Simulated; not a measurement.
# ZnF2 (P4_2/mnm): V_F, q = +1

One charge state (+1) of a vacancy in ZnF2 (P4_2/mnm), run in a cell of 72 host atoms with 1 F taken out.

Calculated with an electronic-structure code; plane-wave PAW DFT, PBEsol; relaxation and single points of a defect supercell at fixed charge in a uniform background.

### 1. Set-up

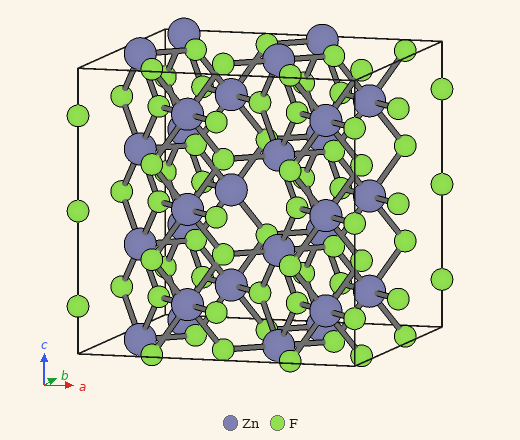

The cell as given, slightly off an axis (zinc blue, fluorine green). Bonds to atoms that aren't drawn are left out. Some periodic images of atoms are drawn too.

The cell holds 71 atoms: 24 Zn and 47 F. Cell: a = 9.434 Å, b = 9.434 Å, c = 9.386 Å, α = 90.0°, β = 90.0°, γ = 90.0°. It derives from ZnF2 (space group P4_2/mnm). Nearest the centre at fractional (0.402, 0.598, 0.500): Zn25 at 2.03 Å, Zn67 at 2.04 Å, Zn61 at 2.04 Å, F47 at 2.62 Å, F34 at 2.88 Å, F32 at 2.88 Å, F28 at 2.88 Å, F27 at 2.88 Å. The cell carries charge +1.

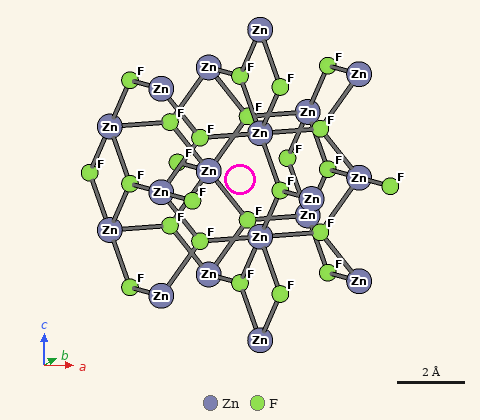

The atoms within 5 Å of the centre. A ring marks the centre wherever it is empty.

Known beforehand: the electronic dielectric constant, (2.57, 2.57, 2.68), and the static one, (8.79, 8.79, 6.75), from a response run on this crystal (DFPT, PBEsol) at that run's own cell.

The cell's shortest repeat is 9.4 Å.

### 2. Geometry, PBEsol

Random displacements of about 0.05 Å break the site symmetry at the start, so that the relaxation can reach a distorted minimum if there is one. Forces are taken at one point at (¼, ¼, ¼). The cell holds 1 electron fewer than the neutral one, with a uniform background that keeps it neutral on the whole.

The input, qp1.relax/input.yaml:

```yaml
crystal:
  lattice:
    - [9.43438626, 0.0, 0.0]
    - [0.0, 9.43438626, 0.0]
    - [0.0, 0.0, 9.38579051]
  atoms:
    - { symbol: Zn, position: [0.25, 0.25, 0.16666667] }
    - { symbol: Zn, position: [0.0, 0.0, 0.0] }
    - { symbol: F, position: [0.34808194, 0.34808194, 0.0] }
    - { symbol: F, position: [0.40191806, 0.09808194, 0.16666667] }
    - { symbol: F, position: [0.15191806, 0.15191806, 0.0] }
    - { symbol: F, position: [0.09808194, 0.40191806, 0.16666667] }
    - { symbol: Zn, position: [0.25, 0.25, 0.5] }
    - { symbol: Zn, position: [0.0, 0.0, 0.33333333] }
    - { symbol: F, position: [0.34808194, 0.34808194, 0.33333333] }
    - { symbol: F, position: [0.40191806, 0.09808194, 0.5] }
    - { symbol: F, position: [0.15191806, 0.15191806, 0.33333333] }
    - { symbol: F, position: [0.09808194, 0.40191806, 0.5] }
    - { symbol: Zn, position: [0.25, 0.25, 0.83333333] }
    - { symbol: Zn, position: [0.0, 0.0, 0.66666667] }
    - { symbol: F, position: [0.34808194, 0.34808194, 0.66666667] }
    - { symbol: F, position: [0.40191806, 0.09808194, 0.83333333] }
    - { symbol: F, position: [0.15191806, 0.15191806, 0.66666667] }
    - { symbol: F, position: [0.09808194, 0.40191806, 0.83333333] }
    - { symbol: Zn, position: [0.25, 0.75, 0.16666667] }
    - { symbol: Zn, position: [0.0, 0.5, 0.0] }
    - { symbol: F, position: [0.34808194, 0.84808194, 0.0] }
    - { symbol: F, position: [0.40191806, 0.59808194, 0.16666667] }
    - { symbol: F, position: [0.15191806, 0.65191806, 0.0] }
    - { symbol: F, position: [0.09808194, 0.90191806, 0.16666667] }
    - { symbol: Zn, position: [0.25, 0.75, 0.5] }
    - { symbol: Zn, position: [0.0, 0.5, 0.33333333] }
    - { symbol: F, position: [0.34808194, 0.84808194, 0.33333333] }
    - { symbol: F, position: [0.15191806, 0.65191806, 0.33333333] }
    - { symbol: F, position: [0.09808194, 0.90191806, 0.5] }
    - { symbol: Zn, position: [0.25, 0.75, 0.83333333] }
    - { symbol: Zn, position: [0.0, 0.5, 0.66666667] }
    - { symbol: F, position: [0.34808194, 0.84808194, 0.66666667] }
    - { symbol: F, position: [0.40191806, 0.59808194, 0.83333333] }
    - { symbol: F, position: [0.15191806, 0.65191806, 0.66666667] }
    - { symbol: F, position: [0.09808194, 0.90191806, 0.83333333] }
    - { symbol: Zn, position: [0.75, 0.25, 0.16666667] }
    - { symbol: Zn, position: [0.5, 0.0, 0.0] }
    - { symbol: F, position: [0.84808194, 0.34808194, 0.0] }
    - { symbol: F, position: [0.90191806, 0.09808194, 0.16666667] }
    - { symbol: F, position: [0.65191806, 0.15191806, 0.0] }
    - { symbol: F, position: [0.59808194, 0.40191806, 0.16666667] }
    - { symbol: Zn, position: [0.75, 0.25, 0.5] }
    - { symbol: Zn, position: [0.5, 0.0, 0.33333333] }
    - { symbol: F, position: [0.84808194, 0.34808194, 0.33333333] }
    - { symbol: F, position: [0.90191806, 0.09808194, 0.5] }
    - { symbol: F, position: [0.65191806, 0.15191806, 0.33333333] }
    - { symbol: F, position: [0.59808194, 0.40191806, 0.5] }
    - { symbol: Zn, position: [0.75, 0.25, 0.83333333] }
    - { symbol: Zn, position: [0.5, 0.0, 0.66666667] }
    - { symbol: F, position: [0.84808194, 0.34808194, 0.66666667] }
    - { symbol: F, position: [0.90191806, 0.09808194, 0.83333333] }
    - { symbol: F, position: [0.65191806, 0.15191806, 0.66666667] }
    - { symbol: F, position: [0.59808194, 0.40191806, 0.83333333] }
    - { symbol: Zn, position: [0.75, 0.75, 0.16666667] }
    - { symbol: Zn, position: [0.5, 0.5, 0.0] }
    - { symbol: F, position: [0.84808194, 0.84808194, 0.0] }
    - { symbol: F, position: [0.90191806, 0.59808194, 0.16666667] }
    - { symbol: F, position: [0.65191806, 0.65191806, 0.0] }
    - { symbol: F, position: [0.59808194, 0.90191806, 0.16666667] }
    - { symbol: Zn, position: [0.75, 0.75, 0.5] }
    - { symbol: Zn, position: [0.5, 0.5, 0.33333333] }
    - { symbol: F, position: [0.84808194, 0.84808194, 0.33333333] }
    - { symbol: F, position: [0.90191806, 0.59808194, 0.5] }
    - { symbol: F, position: [0.65191806, 0.65191806, 0.33333333] }
    - { symbol: F, position: [0.59808194, 0.90191806, 0.5] }
    - { symbol: Zn, position: [0.75, 0.75, 0.83333333] }
    - { symbol: Zn, position: [0.5, 0.5, 0.66666667] }
    - { symbol: F, position: [0.84808194, 0.84808194, 0.66666667] }
    - { symbol: F, position: [0.90191806, 0.59808194, 0.83333333] }
    - { symbol: F, position: [0.65191806, 0.65191806, 0.66666667] }
    - { symbol: F, position: [0.59808194, 0.90191806, 0.83333333] }
  host:
    repeats: [2, 2, 3]
    atoms:
      - { symbol: Zn, position: [0.5, 0.5, 0.5] }
      - { symbol: Zn, position: [0.0, 0.0, 0.0] }
      - { symbol: F, position: [0.69616388, 0.69616388, 0.0] }
      - { symbol: F, position: [0.80383612, 0.19616388, 0.5] }
      - { symbol: F, position: [0.30383612, 0.30383612, 0.0] }
      - { symbol: F, position: [0.19616388, 0.80383612, 0.5] }
total_charge: 1
basis:
  ecutwfc: 420
  xc_grid: 2
hamiltonian:
  xc: pbesol
kpoints:
  mp_grid: { grid: [1, 1, 1], shift: [0.25, 0.25, 0.25] }
scf:
  occupations: { method: fixed }
  max_iter: 80
output:
  forces: true
  charged_corrections:
    epsilon: [2.57, 2.57, 2.68]
    static_epsilon: [8.79, 8.79, 6.75]
    defect_position: [0.401918, 0.598082, 0.5]
relax:
  f_tol: 0.02
  max_steps: 80
  random_displacement: { amplitude: 0.05, seed: 8735 }
checkpoint:
  write: "../qp1.relax.run"
  compress: false
  write_wavefunctions: true
  write_every: 100000
```

The run is started by

```console
$ dft run input.yaml --threads 4 --pin off --max-ram 7536MiB --backend cpu --events-out ev --progress --plain --runs-dir out
```

Numbers of over 12 decimals in the logs are rounded to 6 here.

What it wrote:

```text
[... repeated set-up lines and file paths are left out, and long positions are rounded to six places ...]
Engine: dft, aarch64-unknown-linux-gnu
Pseudopotentials: kind: paw
Pseudopotential: Zn, paw, valence charge 12, recommended cutoff 420 eV (normal), Zn.paw
Pseudopotential: F, paw, valence charge 7, recommended cutoff 420 eV (normal), F.paw
Functional definition: PBEsol
  exchange = pbesol_x
  correlation = pbesol_c
Crystal: 71 atoms, lattice volume = 835.407 Å³
Basis set: ecut = 420 eV, 16327 PW (Γ), exchange–correlation on 128×128×128 points (8 copies of the dense FFT grid, shifted against one another)
Bands: 379, of which v1, the nominal top of the filled ones, is band 308 counted from 1 (307 counted from 0)
Symmetry: 1 space group operations
k-points: 1
Non-local potential: Zn, projectors of the file, l = 0: 2, l = 1: 2, l = 2: 3, l = 3: 1
Non-local potential: F, projectors of the file, l = 0: 2, l = 1: 2, l = 2: 1
PAW form: soft (Blöchl's): semilocal exchange-correlation on the pseudo side does not see the compensation charge
PAW frozen core: Zn, regenerated for the run's functional, and the local potential with it (the file was generated under x = pbe(κ = 0.804, μ = 0.219515), c = pbe(β = 0.066725))
PAW frozen core: F, regenerated for the run's functional, and the local potential with it (the file was generated under x = pbe(κ = 0.804, μ = 0.219515), c = pbe(β = 0.066725))
PAW one-centre angular grid: Zn, 590 points (default); XC on 64 Gauss nodes
PAW one-centre angular grid: F, 110 points (default); XC on 64 Gauss nodes
Initial density: superposition of atomic densities (neutral atoms scaled as one to the charged cell's electrons: chi_scale 0, normalization atom), corrected by the library's trained network
Initial wavefunctions: pseudopotential atomic-orbital guess
Functional: x = pbesol(κ = 0.804, μ = 0.123457), c = pbesol(β = 0.046)
SCF iter   1: F=—  HF=-116397.216794 eV  |F-HF|=—  |Δ(HF+E_count)|=         —  Δρ=1.21e-2  dr2=1.15e0  ethr=1.77e-3  ⟨swp⟩=5.0  Hψ=1222  notcnv=0  defer=69
preconditioner: auto → Resta (q_TF=auto, 2.593 Å⁻¹)  ε∞=5.1  [insulator: Δε(μ)=3.185 eV  Ē_g=15.838 eV  n_scr=250 (ndim 8)  ℏωp=31.9 eV  f_vac=0.123  ε∞_Penn≈5.1]
SCF iter   2: F=—  HF=-116396.924867 eV  |F-HF|=—  |Δ(HF+E_count)|=   2.92e-1  Δρ=2.52e-3  dr2=2.20e-1  ethr=1.86e-4  ⟨swp⟩=3.0  Hψ=721  notcnv=0  defer=69
SCF iter   3: F=—  HF=-116396.883455 eV  |F-HF|=—  |Δ(HF+E_count)|=   4.14e-2  Δρ=1.51e-3  dr2=9.67e-2  ethr=3.57e-5  ⟨swp⟩=4.0  Hψ=576  notcnv=0  defer=69
SCF iter   4: F=—  HF=-116396.866501 eV  |F-HF|=—  |Δ(HF+E_count)|=   1.70e-2  Δρ=1.50e-3  dr2=1.25e-2  ethr=1.57e-5  ⟨swp⟩=3.0  Hψ=577  notcnv=0  defer=69
SCF iter   5: F=—  HF=-116396.861140 eV  |F-HF|=—  |Δ(HF+E_count)|=   5.36e-3  Δρ=3.31e-4  dr2=1.27e-3  ethr=2.02e-6  ⟨swp⟩=2.0  Hψ=674  notcnv=0  defer=69
SCF iter   6: F=—  HF=-116396.863209 eV  |F-HF|=—  |Δ(HF+E_count)|=   2.07e-3  Δρ=1.34e-4  dr2=1.81e-4  ethr=2.06e-7  ⟨swp⟩=2.0  Hψ=575  notcnv=0  defer=69
SCF iter   7: F=—  HF=-116396.863460 eV  |F-HF|=—  |Δ(HF+E_count)|=   2.51e-4  Δρ=1.53e-4  dr2=1.26e-4  ethr=2.93e-8  ⟨swp⟩=2.0  Hψ=622  notcnv=0  defer=69
SCF iter   8: F=-116396.863449 eV  HF=-116396.863444 eV  |F-HF|=4.81e-6  |Δ(HF+E_count)|=   1.60e-5  Δρ=2.65e-5  dr2=4.54e-6  ethr=1.62e-9  ⟨swp⟩=3.0  Hψ=1304  notcnv=0
SCF 1 converged in 8 iterations: F = -116396.863449 eV  dr2 = 4.54e-6
  greatest PAW one-centre occupation: 0.995 electrons in one spin orbital (limit 2), on the Zn atom at site 66 (counted from 0), in its partial waves of l = 2
relax step   1: F+E_penalty+E_count = -116396.86344901 eV  Δ(F+E_penalty+E_count) = +0.000e0 eV  max|allowed force component| = 1.401e0 eV/Å  Δτ_max = 0.0000 Å  (8 SCF iters, dr2 threshold 1.00e-5 eV, accepted)
[... the SCF cycles and remarks between the steps are left out from here to the last step ...]
relax step   2: F+E_penalty+E_count = -116397.73806663 eV  Δ(F+E_penalty+E_count) = -8.746e-1 eV  max|allowed force component| = 8.391e-1 eV/Å  Δτ_max = 0.1122 Å  (7 SCF iters, dr2 threshold 1.00e-4 eV, accepted)
relax step   3: F+E_penalty+E_count = -116398.33328977 eV  Δ(F+E_penalty+E_count) = -5.952e-1 eV  max|allowed force component| = 1.154e-1 eV/Å  Δτ_max = 0.2000 Å  (7 SCF iters, dr2 threshold 4.40e-5 eV, accepted)
relax step   4: F+E_penalty+E_count = -116398.34610571 eV  Δ(F+E_penalty+E_count) = -1.282e-2 eV  max|allowed force component| = 7.681e-3 eV/Å  Δτ_max = 0.0327 Å  (7 SCF iters, dr2 threshold 8.32e-7 eV, accepted)
iter 1 solved again at ethr=6.33e-11 eV; its pass at ethr=3.10e-3 eV (dr2=3.90e-7 eV) is discarded
SCF iter   1: F=—  HF=-116398.345960 eV  |F-HF|=—  |Δ(HF+E_count)|=         —  Δρ=5.17e-6  dr2=3.90e-7  ethr=6.33e-11  ⟨swp⟩=1.0  Hψ=948  notcnv=0  defer=67
SCF iter   2: F=—  HF=-116398.346106 eV  |F-HF|=—  |Δ(HF+E_count)|=   1.46e-4  Δρ=3.19e-6  dr2=2.06e-7  ethr=6.33e-11  ⟨swp⟩=2.0  Hψ=620  notcnv=0  defer=67
SCF iter   3: F=-116398.346106 eV  HF=-116398.346106 eV  |F-HF|=4.22e-8  |Δ(HF+E_count)|=   5.61e-8  Δρ=2.62e-6  dr2=6.60e-8  ethr=1.62e-11  ⟨swp⟩=2.0  Hψ=1164  notcnv=0
SCF 5 converged in 3 iterations: F = -116398.346106 eV  dr2 = 6.60e-8
relax step   5: F+E_penalty+E_count = -116398.34610579 eV  Δ(F+E_penalty+E_count) = -7.915e-8 eV  max|allowed force component| = 7.669e-3 eV/Å  Δτ_max = 0.0000 Å  (3 SCF iters, accepted)
NSCF: frozen V_eff on 1 k-points
the band table was solved once a step of the walk had ended and its energy, with any forces and stress, was formed, with the checks that follow a solve (1430 applications of the Hamiltonian). They found nothing against the state; [...]
SCF converged after 3 iterations
Free energy (F): -116398.346106 eV
Harris-Foulkes:  -116398.346106 eV  (|F-HF|=4.22e-8)
Internal energy: -116398.346106 eV  (E = F + TS)
E sigma→0 (E₀):  -116398.346106 eV
Fermi energy:    3.457002 eV
--- Per-component energies (eV) ---
  E_band       = -1357.252362
  E_kinetic    = 12800.767148
  E_local      = -69618.157832  (includes V_loc(G=0)·N_el)
  E_nonlocal   = 18487.879457
  E_hartree    = 27942.663288
  E_xc         = -6877.605992
  E_vxc        = -5934.528520  (∫ρ·V_xc dr)
  E_paw        = -52306.695870  (= ΣΔE_a)
  E_vpaw       = -12978.632442  (= ΣTr[D̂ρ^β])
  E_aug_tail   = 0.086199  (compensation charges beyond the density's cutoff)
  E_ewald      = -46848.413826
  E_core_change = 21.131322  (= ΣΔE_core)
  E_smearing   = -0.000000  (= −TS)
  E_closure    = 0.000000  (closes the sum)
  E_deformation_potential = 11.850196  (in the stress; not in F)
  Σ components = -116398.346106   (vs F -116398.346106, Δ=0.00e0)
--- Forces (eV/Å), atoms counted from 1 ---
  atom   1  Zn    -0.00178054    -0.00089433    -0.00016848
  atom   2  Zn     0.00207379    -0.00291792     0.00108114
  [... 22 atoms left out ...]
  atom  25  Zn     0.00645746    -0.00638535     0.00022958
  [... 1 atom left out ...]
  atom  27  F     -0.00008737     0.00315335    -0.00518516
  atom  28  F     -0.00513654    -0.00107821    -0.00367741
  [... 3 atoms left out ...]
  atom  32  F      0.00165354     0.00492800     0.00313988
  [... 1 atom left out ...]
  atom  34  F     -0.00453890    -0.00136295     0.00412783
  [... 12 atoms left out ...]
  atom  47  F      0.00510701    -0.00670657    -0.00020421
  [... 13 atoms left out ...]
  atom  61  Zn     0.00067413    -0.00013189     0.00563513
  [... 2 atoms left out ...]
  atom  64  F     -0.00044305     0.00222940    -0.00060189
  [... 2 atoms left out ...]
  atom  67  Zn     0.00184084    -0.00066566    -0.00516295
  [... 2 atoms left out ...]
  atom  70  F     -0.00206471     0.00061665     0.00269490
  [... 1 atom left out ...]
  max |Σ_I F_I| component: 2.88e-5 eV/Å
--- Charged-cell corrections in eV (Makov–Payne, q = +1.000 e, ε = [8.790, 8.790, 6.750]) ---
  F (periodic)     = -116398.346106  (uncorrected; the corrections below are reported, never added to it)
  E_corr1          = +0.267975  (monopole, q²α_M/2ε̄L, of the cell on which ε is isotropic)
  F Makov-Payne    = -116398.078131  (F + E_corr1; no measured alignment; for a localised charge, not one spread in a band: unchecked)
  no potential alignment in this run, which stands beside a crystal: run the host's input off dft write-host-input, and read the two finished runs by dft place-levels (neither reads a slab, a wire or a sheet, whose cell leaves a vacuum)
--- Band table (eV) ---
  k-point 0: bands = ["-18.2797", "-18.1975", "-18.1355", "-18.0129", [... 371 left out ...] "16.9368", "16.9590", "16.9812", "17.0113"]
--- Relaxed structure (5 steps of the walk, 5 accepted, 0 SCFs on fresh bases) ---
  F+E_penalty+E_count = -116398.34610579 eV   max|allowed force component| = 7.669e-3 eV/Å
  atoms:
    - { symbol: Zn, position: [0.248599, 0.250675, 0.166248] }
    - { symbol: Zn, position: [0.005621, -0.006256, -0.000337] }
    [... 22 atoms left out ...]
    - { symbol: Zn, position: [0.233300, 0.766171, 0.499701] }
    [... 1 atom left out ...]
    - { symbol: F, position: [0.351920, 0.839449, 0.340297] }
    - { symbol: F, position: [0.160168, 0.647405, 0.340398] }
    [... 3 atoms left out ...]
    - { symbol: F, position: [0.351899, 0.839436, 0.659055] }
    [... 1 atom left out ...]
    - { symbol: F, position: [0.160119, 0.647454, 0.659101] }
    [... 12 atoms left out ...]
    - { symbol: F, position: [0.587198, 0.412222, 0.499691] }
    [... 13 atoms left out ...]
    - { symbol: Zn, position: [0.513250, 0.486144, 0.318230] }
    [... 2 atoms left out ...]
    - { symbol: F, position: [0.643537, 0.650642, 0.335853] }
    [... 2 atoms left out ...]
    - { symbol: Zn, position: [0.513228, 0.486175, 0.681123] }
    [... 2 atoms left out ...]
    - { symbol: F, position: [0.643573, 0.650657, 0.663523] }
    [... 1 atom left out ...]
```

Elapsed: 94 s, on 4 threads of Arm Neoverse V1, shared host; peak memory 2 GiB; 6 min of CPU time.

Step by step:

```
step  energy less that of the first step (eV)  largest force component (eV/Å)
   1                                   0.0000                          1.4005
   2                                  -0.8746                          0.8391
   3                                  -1.4698                          0.1154
   4                                  -1.4827                          0.0077
   5                                  -1.4827                          0.0077
```

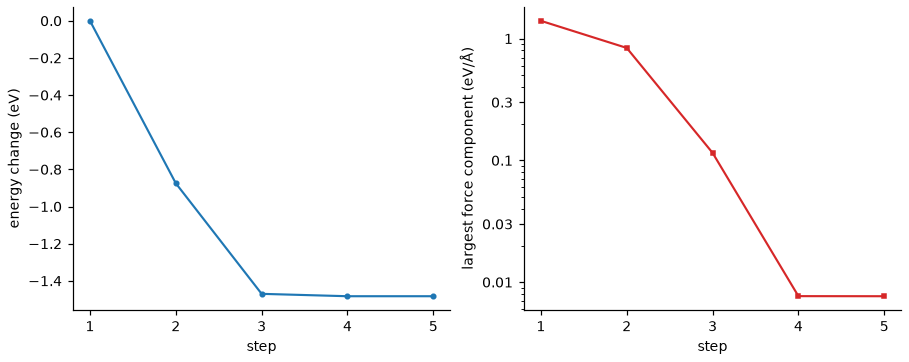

Energy and largest force along the relaxation.

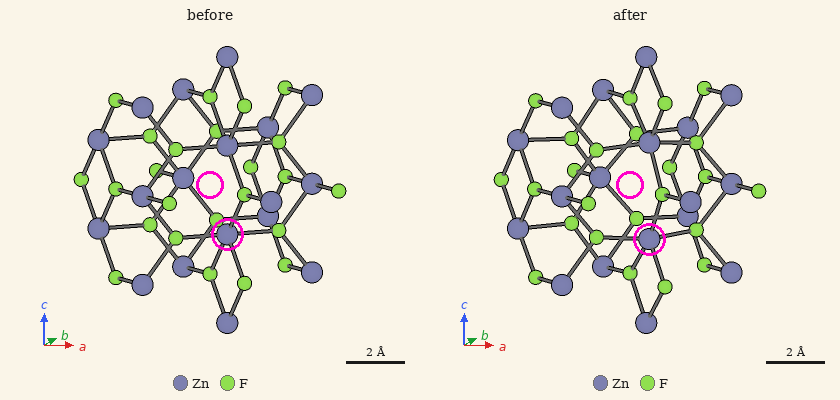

Before and after: the atoms that start within 5 Å of the centre. Zn61, which moves most, is ringed if it is among them. A ring with no atom in it marks the empty centre.

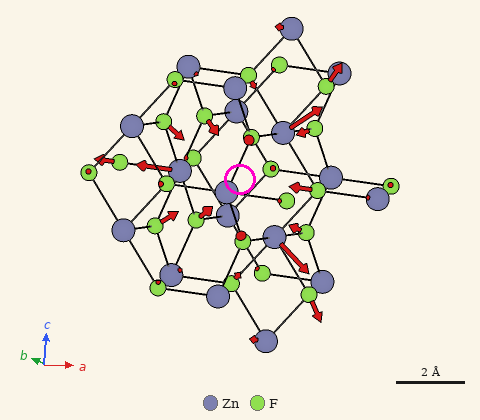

Displacements in the relaxation from the typed sites near the centre, exaggerated, the mean shift taken out; the longest in the cell stands for 0.23 Å. A ring marks the centre wherever it is empty.

The atoms that moved most (Å, from the sites as typed, ahead of the random displacement, the mean shift of all atoms taken out):

```
atom      dx      dy      dz  length
Zn61   0.130  -0.130  -0.139   0.230
Zn67   0.129  -0.129   0.139   0.230
Zn25  -0.153   0.154   0.000   0.217
 F47  -0.098   0.098   0.000   0.139
 F41   0.047  -0.048  -0.109   0.128
 F53   0.047  -0.048   0.109   0.128
 F29  -0.086   0.083   0.000   0.120
 F28   0.082  -0.042   0.069   0.115
```

The largest force component ends at 0.0077 eV/Å, within the tolerance of 0.02 eV/Å. The energy fell by 1.48 eV, counted from the randomly displaced start.

The atoms nearest to the centre after the run:

```
atom  distance (Å)
Zn25         2.246
Zn67         2.260
Zn61         2.265
 F47         2.476
 F32         2.763
 F34         2.766
 F27         2.767
 F28         2.768
 F70         2.793
 F64         2.796
 F15         2.797
  F9         2.801
```

(Part 1 of 2 ends here.)

[Logs are printed without paths, hosts, clocks, repeated set-up lines and the standing remarks that a program may print on its own settings, such as how far it seeks lower states.]

[Hosts, paths, dates, database ids (printed as entryN), source tags and the programs' standing remarks are cut or masked in the printed files.]

[A defect's name tells the site on which it was built; relaxed atoms can leave that site.]

[For some hosts the program warned that the k-mesh of the response run may be too coarse for force constants and the static dielectric constant; such warnings are not shown here.]
